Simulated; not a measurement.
# Which transitions make the dielectric constant of diamond?

Diamond (C), space group Fd3̄m (No. 227), a = 3.567 Å. The program computed the response with LDA, for independent particles, on a mesh of 12 × 12 × 12 k-points, with Gaussian lines of 0.25 eV full width.

By the Kramers–Kronig relation, ε₂ at all energies fixes ε₁ at zero, which with the ions held still is ε∞.

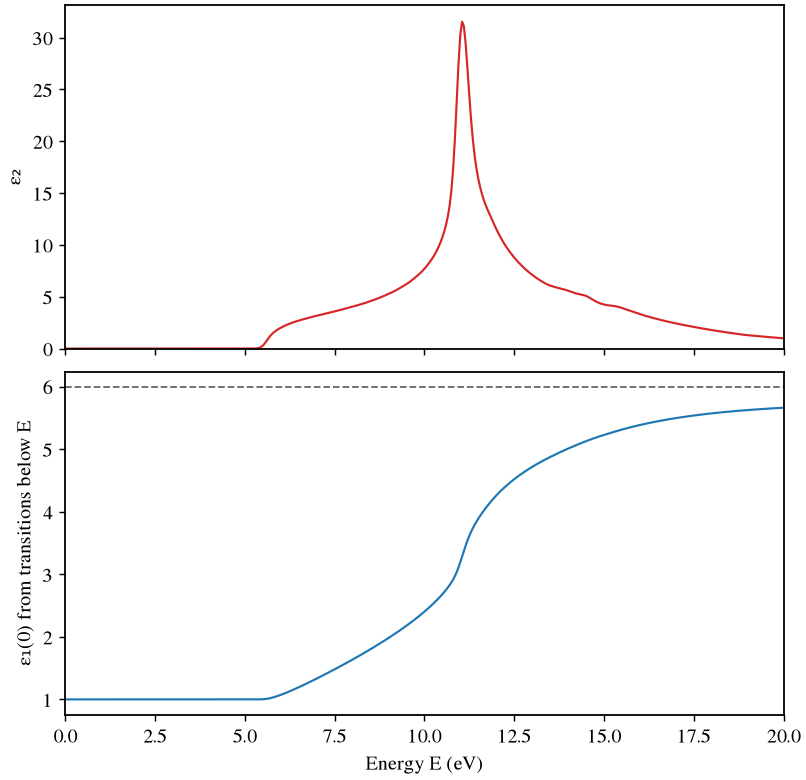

The lower curve adds up the transitions by ε₁(0) = 1 + (2/π) ∫ ε₂(E)/E dE, from zero to the energy on the axis. The dashed line marks where the run's own curve of ε₁ starts, 5.99. Half of what exceeds 1 is reached at 11.2 eV; transitions above 15 eV add 0.76. The integral ends at 5.66, so a small part comes from transitions beyond the plot. Weighted with E instead of 1/E, the same integral counts electrons: up to 20 eV it comes to 2.5 electrons an atom.

Local fields, left out here, as a rule lower ε∞. The attraction between electron and hole is left out; it would move strength to lower energies. Since LDA tends to underestimate gaps, a measured ε∞ is probably lower.

Measured cost: 1.6 s on 4 threads of Intel Xeon Platinum 8488C (Sapphire Rapids), shared host (SCF and optical response, LDA, C, 2 atoms, k-mesh 11×11×11, cutoff 420 eV, dense mesh 12×12×12).
